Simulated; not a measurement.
# N vacancy in Al₃GaN₄: how the atoms around it move

An N vacancy in Al₃GaN₄, a crystal with space group Pm: charge state +1, in a supercell of 95 atoms. The atoms were relaxed with PBEsol.

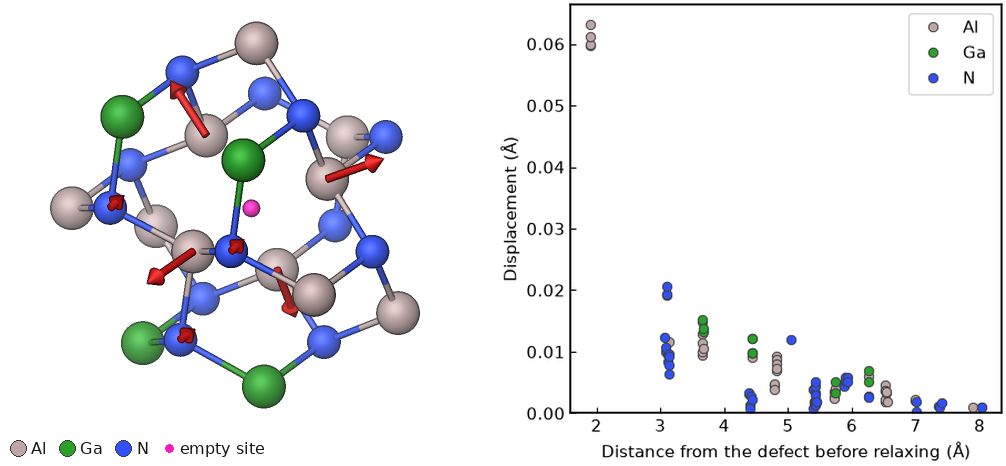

Left: the surroundings of the defect before relaxing, with arrows 24 times as long as the displacements. Right: how far each atom moves.

The nearest neighbours of the empty site are four Al. Their distance from it grows from 1.90 to 1.96 Å on average. The largest displacement is 0.06 Å; beyond 4.7 Å, half the shortest distance between a defect and its periodic image, no atom moves by more than 0.02 Å.

The run (relaxation of atoms, PBEsol, Al36Ga12N47, 95 atoms, charge +1, k-mesh 1×1×1, cutoff 420 eV) took 91 s on 4 threads of Arm Neoverse V1, shared host.
